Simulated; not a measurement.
**AlNH (quartet): PBE, BLYP, r2SCAN, B97M-V, PBE0, B3LYP over vertical spin and charge gaps, def2-QZVPP**

Aim: run AlNH (quartet) with these functionals over vertical spin and charge gaps, and hold them against the top wave-function level at the same points.

Program: an electronic-structure code, Gaussian basis. Level of theory: def2-QZVPP, all electrons in the functionals. These are calculated values, not measurements.

To be run: PBE, BLYP, r2SCAN, B97M-V, PBE0, B3LYP, at charge 0, quartet; charge 0, doublet; charge 0, sextet; charge 1, triplet; charge 1, quintet.

## 1. What is computed

The geometry is a PBE0/def2-TZVP stationary point (not a proven minimum).

3 atoms, charge 0, spin multiplicity 4.

Atoms are counted from 1 here; the program's logs count them from 0.

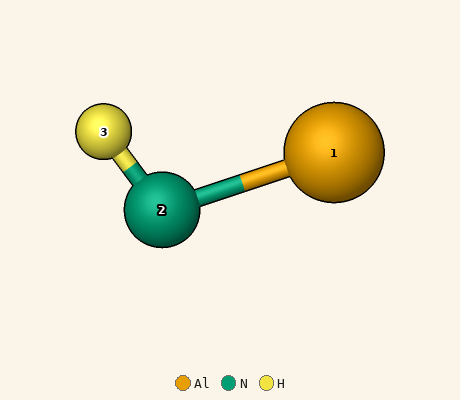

The structure; aluminium amber, nitrogen teal, hydrogen yellow; atoms are numbered from 1 in the order of the file.

No dispersion term is added; B97M-V holds VV10 nonlocal correlation. B3LYP takes the VWN-RPA correlation.

The geometry shown and the zero of energy belong to the point charge 0, quartet. The yardstick, UCCSD(T), and other wave-function levels (R restricted, U unrestricted, valence and pair active spaces) come from earlier runs.

## 2. PBE, charge 0, quartet

Contents of in.yaml:

```yaml
crystal:
  periodic: [false, false, false]
  atoms:
    - {symbol: Al, position_ang: [0.000000, -0.031887, 0.689947]}
    - {symbol: N, position_ang: [0.000000, 0.120874, -1.212902]}
    - {symbol: H, position_ang: [0.000000, -0.826124, -1.614269]}
basis:
  gaussian: {orbitals: "def2-QZVPP.json"}
magnetization: {spin_polarized: true, initial_magnetization: 3}
hamiltonian: {xc: {name: PBE}}
output: {orbitals: {seedname: orbitals}}
```

Run with:

```
dft run in.yaml --threads 1 --pin off --events-out ev --progress --plain --max-ram 2393MiB
```

What it wrote, cut to the lines that bear on the results:

```text
Functional definition: PBE
  name "PBE"
  cite "Perdew, Burke & Ernzerhof, Phys. Rev. Lett. 77, 3865 (1996) doi:10.1103/PhysRevLett.77.3865"
  parent pbe
[...]
583 factors; their error is unknown
[...]
mean field -8094.15923488 eV, -297.4548654637 hartree, gradient 3.6e-6 eV, S^2 3.754710; 10 other end points of the search recorded, 0 dependent functions left out
reference -8094.15927999 eV, -297.4548671215 hartree; 12, 9 occupied and 145, 148 virtual orbitals, 583 factors
Total energy: -8094.15927999 eV, -297.4548671215 hartree
```

Wall time 16 s (1 thread of Arm Neoverse V2, shared host); peak memory 0.29 GiB.

From the report: ⟨S²⟩ of the determinant 3.755 (pure quartet: 3.75).

## 3. PBE, charge 0, doublet

Edit in.yaml of step 2 so:

```diff
@@ -8,3 +8,3 @@
   gaussian: {orbitals: "def2-QZVPP.json"}
-magnetization: {spin_polarized: true, initial_magnetization: 3}
+magnetization: {spin_polarized: true, initial_magnetization: 1}
 hamiltonian: {xc: {name: PBE}}
```

The command is unchanged.

What it wrote, cut to the lines that bear on the results:

```text
Functional definition: PBE
  name "PBE"
  cite "Perdew, Burke & Ernzerhof, Phys. Rev. Lett. 77, 3865 (1996) doi:10.1103/PhysRevLett.77.3865"
  parent pbe
[...]
583 factors; their error is unknown
[...]
mean field -8096.71334856 eV, -297.5487274103 hartree, gradient 1.7e-6 eV, S^2 0.764575; 4 other end points of the search recorded, 0 dependent functions left out
reference -8096.71338778 eV, -297.5487288516 hartree; 11, 10 occupied and 146, 147 virtual orbitals, 583 factors
Total energy: -8096.71338778 eV, -297.5487288516 hartree
```

It took 10 s on 1 thread of Arm Neoverse V2, shared host; peak memory 0.26 GiB.

From the report: ⟨S²⟩ of the determinant 0.765 (pure doublet: 0.75).

From charge 0, quartet: -58.9 kcal/mol.

## 4. PBE, charge 0, sextet

Edit in.yaml of step 3 so:

```diff
@@ -8,3 +8,3 @@
   gaussian: {orbitals: "def2-QZVPP.json"}
-magnetization: {spin_polarized: true, initial_magnetization: 1}
+magnetization: {spin_polarized: true, initial_magnetization: 5}
 hamiltonian: {xc: {name: PBE}}
```

Same command.

What it wrote, cut to the lines that bear on the results:

```text
Functional definition: PBE
  name "PBE"
  cite "Perdew, Burke & Ernzerhof, Phys. Rev. Lett. 77, 3865 (1996) doi:10.1103/PhysRevLett.77.3865"
  parent pbe
[...]
583 factors; their error is unknown
[...]
mean field -8089.19941581 eV, -297.2725954747 hartree, gradient 1.5e-5 eV, S^2 8.754360; 4 other end points of the search recorded, 0 dependent functions left out
reference -8089.19946129 eV, -297.2725971461 hartree; 13, 8 occupied and 144, 149 virtual orbitals, 583 factors
Total energy: -8089.19946129 eV, -297.2725971461 hartree
```

Run time: 7 s. Hardware: 1 thread of Arm Neoverse V2, shared host.

From the report: ⟨S²⟩ of the determinant 8.754 (pure sextet: 8.75).

From charge 0, quartet: +114.4 kcal/mol.

## 5. PBE, charge 1, triplet

Edit in.yaml of step 4 so:

```diff
@@ -8,3 +8,4 @@
   gaussian: {orbitals: "def2-QZVPP.json"}
-magnetization: {spin_polarized: true, initial_magnetization: 5}
+total_charge: 1
+magnetization: {spin_polarized: true, initial_magnetization: 2}
 hamiltonian: {xc: {name: PBE}}
```

The command is unchanged.

What it wrote, cut to the lines that bear on the results:

```text
Functional definition: PBE
  name "PBE"
  cite "Perdew, Burke & Ernzerhof, Phys. Rev. Lett. 77, 3865 (1996) doi:10.1103/PhysRevLett.77.3865"
  parent pbe
[...]
583 factors; their error is unknown
[...]
mean field -8088.25832968 eV, -297.2380111975 hartree, gradient 3.4e-5 eV, S^2 2.010872; 0 other end points of the search recorded, 0 dependent functions left out
reference -8088.25836804 eV, -297.2380126071 hartree; 11, 9 occupied and 146, 148 virtual orbitals, 583 factors
Total energy: -8088.25836804 eV, -297.2380126071 hartree
```

It took 3.5 s on 1 thread of Arm Neoverse V2, shared host.

From the report: ⟨S²⟩ of the determinant 2.011 (pure triplet: 2.00).

From charge 0, quartet: +136.1 kcal/mol.

## 6. PBE, charge 1, quintet

Edit in.yaml of step 5 so:

```diff
@@ -9,3 +9,3 @@
 total_charge: 1
-magnetization: {spin_polarized: true, initial_magnetization: 2}
+magnetization: {spin_polarized: true, initial_magnetization: 4}
 hamiltonian: {xc: {name: PBE}}
```

The command is unchanged.

What it wrote, cut to the lines that bear on the results:

```text
Functional definition: PBE
  name "PBE"
  cite "Perdew, Burke & Ernzerhof, Phys. Rev. Lett. 77, 3865 (1996) doi:10.1103/PhysRevLett.77.3865"
  parent pbe
[...]
583 factors; their error is unknown
[...]
mean field -8083.32713646 eV, -297.0567931890 hartree, gradient 3.3e-6 eV, S^2 6.004106; 4 other end points of the search recorded, 0 dependent functions left out
reference -8083.32718717 eV, -297.0567950525 hartree; 12, 8 occupied and 145, 149 virtual orbitals, 583 factors
Total energy: -8083.32718717 eV, -297.0567950525 hartree
```

Wall time 8 s (1 thread of Arm Neoverse V2, shared host).

From the report: ⟨S²⟩ of the determinant 6.004 (pure quintet: 6.00).

From charge 0, quartet: +249.8 kcal/mol.

## 7. BLYP, charge 0, quartet

Edit in.yaml of step 6 so:

```diff
@@ -8,5 +8,3 @@
   gaussian: {orbitals: "def2-QZVPP.json"}
-total_charge: 1
-magnetization: {spin_polarized: true, initial_magnetization: 4}
-hamiltonian: {xc: {name: PBE}}
-output: {orbitals: {seedname: orbitals}}
+magnetization: {spin_polarized: true, initial_magnetization: 3}
+hamiltonian: {xc: {name: BLYP}}
```

Launched as before.

What it wrote, cut to the lines that bear on the results:

```text
Functional definition: BLYP
  name "BLYP"
  cite "Becke, Phys. Rev. A 38, 3098 (1988) doi:10.1103/PhysRevA.38.3098"
  cite "Lee, Yang & Parr, Phys. Rev. B 37, 785 (1988) doi:10.1103/PhysRevB.37.785"
[...]
583 factors; their error is unknown
[...]
mean field -8099.46088546 eV, -297.6496975290 hartree, gradient 8.9e-6 eV, S^2 3.755121; 9 other end points of the search recorded, 0 dependent functions left out
reference -8099.46115090 eV, -297.6497072838 hartree; 12, 9 occupied and 145, 148 virtual orbitals, 583 factors
Total energy: -8099.46115090 eV, -297.6497072838 hartree
```

Run time: 17 s. Hardware: 1 thread of Arm Neoverse V2, shared host; peak memory 0.29 GiB.

From the report: ⟨S²⟩ of the determinant 3.755 (pure quartet: 3.75).

## 8. BLYP, charge 0, doublet

Edit in.yaml of step 7 so:

```diff
@@ -8,3 +8,3 @@
   gaussian: {orbitals: "def2-QZVPP.json"}
-magnetization: {spin_polarized: true, initial_magnetization: 3}
+magnetization: {spin_polarized: true, initial_magnetization: 1}
 hamiltonian: {xc: {name: BLYP}}
```

The command is unchanged.

What it wrote, cut to the lines that bear on the results:

```text
Functional definition: BLYP
  name "BLYP"
  cite "Becke, Phys. Rev. A 38, 3098 (1988) doi:10.1103/PhysRevA.38.3098"
  cite "Lee, Yang & Parr, Phys. Rev. B 37, 785 (1988) doi:10.1103/PhysRevB.37.785"
[...]
583 factors; their error is unknown
[...]
mean field -8102.19200710 eV, -297.7500643981 hartree, gradient 5.7e-6 eV, S^2 0.761042; 4 other end points of the search recorded, 0 dependent functions left out
reference -8102.19227461 eV, -297.7500742288 hartree; 11, 10 occupied and 146, 147 virtual orbitals, 583 factors
Total energy: -8102.19227461 eV, -297.7500742288 hartree
```

Wall time 11 s (1 thread of Arm Neoverse V2, shared host); peak memory 0.26 GiB.

From the report: ⟨S²⟩ of the determinant 0.761 (pure doublet: 0.75).

From charge 0, quartet: -63.0 kcal/mol.

## 9. BLYP, charge 0, sextet

Edit in.yaml of step 8 so:

```diff
@@ -8,3 +8,3 @@
   gaussian: {orbitals: "def2-QZVPP.json"}
-magnetization: {spin_polarized: true, initial_magnetization: 1}
+magnetization: {spin_polarized: true, initial_magnetization: 5}
 hamiltonian: {xc: {name: BLYP}}
```

Launched as before.

What it wrote, cut to the lines that bear on the results:

```text
Functional definition: BLYP
  name "BLYP"
  cite "Becke, Phys. Rev. A 38, 3098 (1988) doi:10.1103/PhysRevA.38.3098"
  cite "Lee, Yang & Parr, Phys. Rev. B 37, 785 (1988) doi:10.1103/PhysRevB.37.785"
[...]
583 factors; their error is unknown
[...]
mean field -8094.20961388 eV, -297.4567168577 hartree, gradient 5.5e-5 eV, S^2 8.754282; 4 other end points of the search recorded, 0 dependent functions left out
reference -8094.20988925 eV, -297.4567269774 hartree; 13, 8 occupied and 144, 149 virtual orbitals, 583 factors
Total energy: -8094.20988925 eV, -297.4567269774 hartree
```

Run time: 7.5 s. Hardware: 1 thread of Arm Neoverse V2, shared host.

From the report: ⟨S²⟩ of the determinant 8.754 (pure sextet: 8.75).

From charge 0, quartet: +121.1 kcal/mol.

## 10. BLYP, charge 1, triplet

Edit in.yaml of step 9 so:

```diff
@@ -8,3 +8,4 @@
   gaussian: {orbitals: "def2-QZVPP.json"}
-magnetization: {spin_polarized: true, initial_magnetization: 5}
+total_charge: 1
+magnetization: {spin_polarized: true, initial_magnetization: 2}
 hamiltonian: {xc: {name: BLYP}}
```

Same command.

What it wrote, cut to the lines that bear on the results:

```text
Functional definition: BLYP
  name "BLYP"
  cite "Becke, Phys. Rev. A 38, 3098 (1988) doi:10.1103/PhysRevA.38.3098"
  cite "Lee, Yang & Parr, Phys. Rev. B 37, 785 (1988) doi:10.1103/PhysRevB.37.785"
[...]
583 factors; their error is unknown
[...]
mean field -8093.82089769 eV, -297.4424318013 hartree, gradient 2.5e-5 eV, S^2 2.009524; 0 other end points of the search recorded, 0 dependent functions left out
reference -8093.82116497 eV, -297.4424416237 hartree; 11, 9 occupied and 146, 148 virtual orbitals, 583 factors
Total energy: -8093.82116497 eV, -297.4424416237 hartree
```

Wall time 3.6 s (1 thread of Arm Neoverse V2, shared host).

From the report: ⟨S²⟩ of the determinant 2.010 (pure triplet: 2.00).

From charge 0, quartet: +130.1 kcal/mol.

## 11. BLYP, charge 1, quintet

Edit in.yaml of step 10 so:

```diff
@@ -9,3 +9,3 @@
 total_charge: 1
-magnetization: {spin_polarized: true, initial_magnetization: 2}
+magnetization: {spin_polarized: true, initial_magnetization: 4}
 hamiltonian: {xc: {name: BLYP}}
```

The command is unchanged.

What it wrote, cut to the lines that bear on the results:

```text
Functional definition: BLYP
  name "BLYP"
  cite "Becke, Phys. Rev. A 38, 3098 (1988) doi:10.1103/PhysRevA.38.3098"
  cite "Lee, Yang & Parr, Phys. Rev. B 37, 785 (1988) doi:10.1103/PhysRevB.37.785"
[...]
583 factors; their error is unknown
[...]
mean field -8088.63894586 eV, -297.2519985840 hartree, gradient 7.7e-6 eV, S^2 6.004016; 4 other end points of the search recorded, 0 dependent functions left out
reference -8088.63922768 eV, -297.2520089406 hartree; 12, 8 occupied and 145, 149 virtual orbitals, 583 factors
Total energy: -8088.63922768 eV, -297.2520089406 hartree
```

Wall time 10 s (1 thread of Arm Neoverse V2, shared host); peak memory 0.26 GiB.

From the report: ⟨S²⟩ of the determinant 6.004 (pure quintet: 6.00).

From charge 0, quartet: +249.6 kcal/mol.

## 12. r2SCAN, charge 0, quartet

Edit in.yaml of step 11 so:

```diff
@@ -8,4 +8,3 @@
   gaussian: {orbitals: "def2-QZVPP.json"}
-total_charge: 1
-magnetization: {spin_polarized: true, initial_magnetization: 4}
-hamiltonian: {xc: {name: BLYP}}
+magnetization: {spin_polarized: true, initial_magnetization: 3}
+hamiltonian: {xc: {name: r2SCAN}}
```

Same command.

What it wrote, cut to the lines that bear on the results:

```text
Functional definition: r2SCAN
  name "r2SCAN"
  cite "Furness, Kaplan, Ning, Perdew & Sun, J. Phys. Chem. Lett. 11, 8208 (2020) doi:10.1021/acs.jpclett.0c02405"
  cite "Furness, Kaplan, Ning, Perdew & Sun, J. Phys. Chem. Lett. 11, 9248 (2020) doi:10.1021/acs.jpclett.0c03077"
  parent r2scan
[...]
583 factors; their error is unknown
[...]
mean field -8098.12882622 eV, -297.6007452545 hartree, gradient 6.4e-6 eV, S^2 3.760012; 5 other end points of the search recorded, 0 dependent functions left out
reference -8098.12884852 eV, -297.6007460741 hartree; 12, 9 occupied and 145, 148 virtual orbitals, 583 factors
Total energy: -8098.12884852 eV, -297.6007460741 hartree
```

Run time: 27 s. Hardware: 1 thread of Arm Neoverse V2, shared host; peak memory 0.3 GiB.

From the report: ⟨S²⟩ of the determinant 3.760 (pure quartet: 3.75).

## 13. r2SCAN, charge 0, doublet

Edit in.yaml of step 12 so:

```diff
@@ -8,3 +8,3 @@
   gaussian: {orbitals: "def2-QZVPP.json"}
-magnetization: {spin_polarized: true, initial_magnetization: 3}
+magnetization: {spin_polarized: true, initial_magnetization: 1}
 hamiltonian: {xc: {name: r2SCAN}}
```

Same command.

What it wrote, cut to the lines that bear on the results:

```text
Functional definition: r2SCAN
  name "r2SCAN"
  cite "Furness, Kaplan, Ning, Perdew & Sun, J. Phys. Chem. Lett. 11, 8208 (2020) doi:10.1021/acs.jpclett.0c02405"
  cite "Furness, Kaplan, Ning, Perdew & Sun, J. Phys. Chem. Lett. 11, 9248 (2020) doi:10.1021/acs.jpclett.0c03077"
  parent r2scan
[...]
583 factors; their error is unknown
[...]
mean field -8100.40902208 eV, -297.6845409071 hartree, gradient 4.0e-6 eV, S^2 0.792928; 4 other end points of the search recorded, 0 dependent functions left out
reference -8100.40904050 eV, -297.6845415840 hartree; 11, 10 occupied and 146, 147 virtual orbitals, 583 factors
Total energy: -8100.40904050 eV, -297.6845415840 hartree
```

Run time: 26 s. Hardware: 1 thread of Arm Neoverse V2, shared host; peak memory 0.29 GiB.

From the report: ⟨S²⟩ of the determinant 0.793 (pure doublet: 0.75).

From charge 0, quartet: -52.6 kcal/mol.

## 14. r2SCAN, charge 0, sextet

Edit in.yaml of step 13 so:

```diff
@@ -8,3 +8,3 @@
   gaussian: {orbitals: "def2-QZVPP.json"}
-magnetization: {spin_polarized: true, initial_magnetization: 1}
+magnetization: {spin_polarized: true, initial_magnetization: 5}
 hamiltonian: {xc: {name: r2SCAN}}
```

Launched as before.

What it wrote, cut to the lines that bear on the results:

```text
Functional definition: r2SCAN
  name "r2SCAN"
  cite "Furness, Kaplan, Ning, Perdew & Sun, J. Phys. Chem. Lett. 11, 8208 (2020) doi:10.1021/acs.jpclett.0c02405"
  cite "Furness, Kaplan, Ning, Perdew & Sun, J. Phys. Chem. Lett. 11, 9248 (2020) doi:10.1021/acs.jpclett.0c03077"
  parent r2scan
[...]
583 factors; their error is unknown
[...]
mean field -8093.57746413 eV, -297.4334857828 hartree, gradient 5.3e-5 eV, S^2 8.758250; 0 other end points of the search recorded, 0 dependent functions left out
reference -8093.57748656 eV, -297.4334866072 hartree; 13, 8 occupied and 144, 149 virtual orbitals, 583 factors
Total energy: -8093.57748656 eV, -297.4334866072 hartree
```

Wall time 7 s (1 thread of Arm Neoverse V2, shared host).

From the report: ⟨S²⟩ of the determinant 8.758 (pure sextet: 8.75).

From charge 0, quartet: +105.0 kcal/mol.

## 15. r2SCAN, charge 1, triplet

Edit in.yaml of step 14 so:

```diff
@@ -8,3 +8,4 @@
   gaussian: {orbitals: "def2-QZVPP.json"}
-magnetization: {spin_polarized: true, initial_magnetization: 5}
+total_charge: 1
+magnetization: {spin_polarized: true, initial_magnetization: 2}
 hamiltonian: {xc: {name: r2SCAN}}
```

Launched as before.

What it wrote, cut to the lines that bear on the results:

```text
Functional definition: r2SCAN
  name "r2SCAN"
  cite "Furness, Kaplan, Ning, Perdew & Sun, J. Phys. Chem. Lett. 11, 8208 (2020) doi:10.1021/acs.jpclett.0c02405"
  cite "Furness, Kaplan, Ning, Perdew & Sun, J. Phys. Chem. Lett. 11, 9248 (2020) doi:10.1021/acs.jpclett.0c03077"
  parent r2scan
[...]
583 factors; their error is unknown
[...]
mean field -8092.12077244 eV, -297.3799533505 hartree, gradient 2.9e-5 eV, S^2 2.026052; 1 other end points of the search recorded, 0 dependent functions left out
reference -8092.12078575 eV, -297.3799538397 hartree; 11, 9 occupied and 146, 148 virtual orbitals, 583 factors
Total energy: -8092.12078575 eV, -297.3799538397 hartree
```

Run time: 7.5 s. Hardware: 1 thread of Arm Neoverse V2, shared host.

From the report: ⟨S²⟩ of the determinant 2.026 (pure triplet: 2.00).

From charge 0, quartet: +138.5 kcal/mol.

## 16. r2SCAN, charge 1, quintet

Edit in.yaml of step 15 so:

```diff
@@ -9,3 +9,3 @@
 total_charge: 1
-magnetization: {spin_polarized: true, initial_magnetization: 2}
+magnetization: {spin_polarized: true, initial_magnetization: 4}
 hamiltonian: {xc: {name: r2SCAN}}
```

Launched as before.

What it wrote, cut to the lines that bear on the results:

```text
Functional definition: r2SCAN
  name "r2SCAN"
  cite "Furness, Kaplan, Ning, Perdew & Sun, J. Phys. Chem. Lett. 11, 8208 (2020) doi:10.1021/acs.jpclett.0c02405"
  cite "Furness, Kaplan, Ning, Perdew & Sun, J. Phys. Chem. Lett. 11, 9248 (2020) doi:10.1021/acs.jpclett.0c03077"
  parent r2scan
[...]
583 factors; their error is unknown
[...]
mean field -8087.62840073 eV, -297.2148617352 hartree, gradient 3.2e-6 eV, S^2 6.007642; 4 other end points of the search recorded, 0 dependent functions left out
reference -8087.62841997 eV, -297.2148624425 hartree; 12, 8 occupied and 145, 149 virtual orbitals, 583 factors
Total energy: -8087.62841997 eV, -297.2148624425 hartree
```

It took 19 s on 1 thread of Arm Neoverse V2, shared host; peak memory 0.3 GiB.

From the report: ⟨S²⟩ of the determinant 6.008 (pure quintet: 6.00).

From charge 0, quartet: +242.1 kcal/mol.

## 17. B97M-V, charge 0, quartet

Edit in.yaml of step 16 so:

```diff
@@ -8,4 +8,3 @@
   gaussian: {orbitals: "def2-QZVPP.json"}
-total_charge: 1
-magnetization: {spin_polarized: true, initial_magnetization: 4}
-hamiltonian: {xc: {name: r2SCAN}}
+magnetization: {spin_polarized: true, initial_magnetization: 3}
+hamiltonian: {xc: {name: B97M-V}}
```

Same command.

What it wrote, cut to the lines that bear on the results:

```text
Functional definition: B97M-V
  name "B97M-V"
  cite "Mardirossian & Head-Gordon, J. Chem. Phys. 142, 074111 (2015) doi:10.1063/1.4907719"
  cite "Becke, J. Chem. Phys. 107, 8554 (1997) doi:10.1063/1.475007"
  cite "Vydrov & Van Voorhis, J. Chem. Phys. 133, 244103 (2010) doi:10.1063/1.3521275"
  # Of w^i u^j: cxij and so on, Table III.
[...]
  gx(w, u) = cx00 + cx01*u + cx02*u^2 + (cx10 + cx11*u)*w
[...]
  gos(w, u) = cos00 + cos01*u + cos03*u^3 + cos10*w + cos32*w^3*u^2
[...]
      + integral(e_c_pw_mod_opposite_spin*gos(b97_w_opposite, b97_u_opposite)) + vv10(b, c)
583 factors; their error is unknown
[...]
mean field -8097.55516776 eV, -297.5796636951 hartree, gradient 4.6e-6 eV, S^2 3.757813; 6 other end points of the search recorded, 0 dependent functions left out
reference -8097.55523214 eV, -297.5796660612 hartree; 12, 9 occupied and 145, 148 virtual orbitals, 583 factors
Total energy: -8097.55523214 eV, -297.5796660612 hartree
```

Run time: 57 s. Hardware: 1 thread of Arm Neoverse V2, shared host; peak memory 0.4 GiB.

From the report: ⟨S²⟩ of the determinant 3.758 (pure quartet: 3.75).

## 18. B97M-V, charge 0, doublet

Edit in.yaml of step 17 so:

```diff
@@ -8,3 +8,3 @@
   gaussian: {orbitals: "def2-QZVPP.json"}
-magnetization: {spin_polarized: true, initial_magnetization: 3}
+magnetization: {spin_polarized: true, initial_magnetization: 1}
 hamiltonian: {xc: {name: B97M-V}}
```

Launched as before.

What it wrote, cut to the lines that bear on the results:

```text
Functional definition: B97M-V
  name "B97M-V"
  cite "Mardirossian & Head-Gordon, J. Chem. Phys. 142, 074111 (2015) doi:10.1063/1.4907719"
  cite "Becke, J. Chem. Phys. 107, 8554 (1997) doi:10.1063/1.475007"
  cite "Vydrov & Van Voorhis, J. Chem. Phys. 133, 244103 (2010) doi:10.1063/1.3521275"
  # Of w^i u^j: cxij and so on, Table III.
[...]
  gx(w, u) = cx00 + cx01*u + cx02*u^2 + (cx10 + cx11*u)*w
[...]
  gos(w, u) = cos00 + cos01*u + cos03*u^3 + cos10*w + cos32*w^3*u^2
[...]
      + integral(e_c_pw_mod_opposite_spin*gos(b97_w_opposite, b97_u_opposite)) + vv10(b, c)
583 factors; their error is unknown
[...]
mean field -8100.12157238 eV, -297.6739773254 hartree, gradient 4.3e-6 eV, S^2 0.773688; 7 other end points of the search recorded, 0 dependent functions left out
reference -8100.12162508 eV, -297.6739792620 hartree; 11, 10 occupied and 146, 147 virtual orbitals, 583 factors
Total energy: -8100.12162508 eV, -297.6739792620 hartree
```

It took 75 s on 1 thread of Arm Neoverse V2, shared host; peak memory 0.35 GiB.

From the report: ⟨S²⟩ of the determinant 0.774 (pure doublet: 0.75).

From charge 0, quartet: -59.2 kcal/mol.

(Part 1 of 2 ends here.)
